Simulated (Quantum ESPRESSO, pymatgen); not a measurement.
# The cell of YPd₃ by six functionals, against the measured one

YPd₃ (space group Pm3̄m, No. 221); a = 4.073 Å, as measured (Valence Instab., Proc. Int. Conf. 1982, 165 (1982)). The cell and the atoms were relaxed at zero pressure with six functionals in Quantum ESPRESSO.

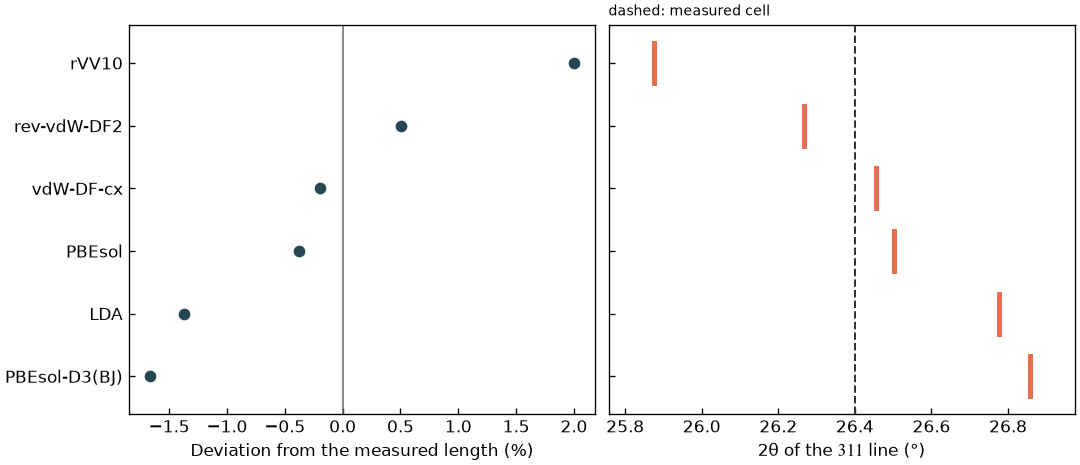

vdW-DF-cx comes closest to the measured volume (−0.6 %); PBEsol-D3(BJ) gives the smallest cell (−4.9 %) and rVV10 the largest (+6.1 %). The dispersion correction in PBEsol-D3(BJ) makes the cell's volume 3.8 % smaller than with PBEsol alone. In a powder pattern that matters: with Ag Kα radiation (0.5609 Å) the (311) line stands at 26.40° for the measured cell and between 25.87° and 26.86° for the computed ones, a smaller cell giving the larger angle. The computed cells leave out thermal expansion and zero-point motion, which usually make a real cell slightly larger; the temperature of the measurement isn't recorded.

| functional | a (Å) | volume (%) |
| --- | --- | --- |
| measured | 4.073 |  |
| PBEsol-D3(BJ) | 4.005 | −4.9 |
| LDA | 4.017 | −4.1 |
| PBEsol | 4.058 | −1.1 |
| vdW-DF-cx | 4.065 | −0.6 |
| rev-vdW-DF2 | 4.094 | +1.5 |
| rVV10 | 4.155 | +6.1 |

Wall times of the underlying runs (YPd3), on shared hosts:

| program | run | level | atoms | k-mesh | cutoff | hardware | wall time |
| --- | --- | --- | --- | --- | --- | --- | --- |
| pymatgen | X-ray powder pattern | – | – | – | – | 4 threads of Arm Neoverse V1 | 2.2 s |
| Quantum ESPRESSO's pw.x | cell relaxation | PBEsol | 4 | 8×8×8 | 544.2 eV | 4 MPI ranks of Arm Neoverse V1 | 38 s |
| Quantum ESPRESSO's pw.x | cell relaxation | LDA | 4 | 8×8×8 | 544.2 eV | 4 MPI ranks of Arm Neoverse V1 | 43 s |
| Quantum ESPRESSO's pw.x | cell relaxation | PBEsol-D3(BJ) | 4 | 8×8×8 | 544.2 eV | 4 MPI ranks of Arm Neoverse V1 | 41 s |
| Quantum ESPRESSO's pw.x | cell relaxation | vdW-DF-cx | 4 | 8×8×8 | 544.2 eV | 4 MPI ranks of Arm Neoverse V1 | 58 s |
| Quantum ESPRESSO's pw.x | cell relaxation | rVV10 | 4 | 8×8×8 | 544.2 eV | 4 MPI ranks of Arm Neoverse V1 | 56 s |
| Quantum ESPRESSO's pw.x | cell relaxation | rev-vdW-DF2 | 4 | 8×8×8 | 544.2 eV | 4 MPI ranks of Arm Neoverse V1 | 64 s |

[This study's Quantum ESPRESSO runs used version 7.5.]
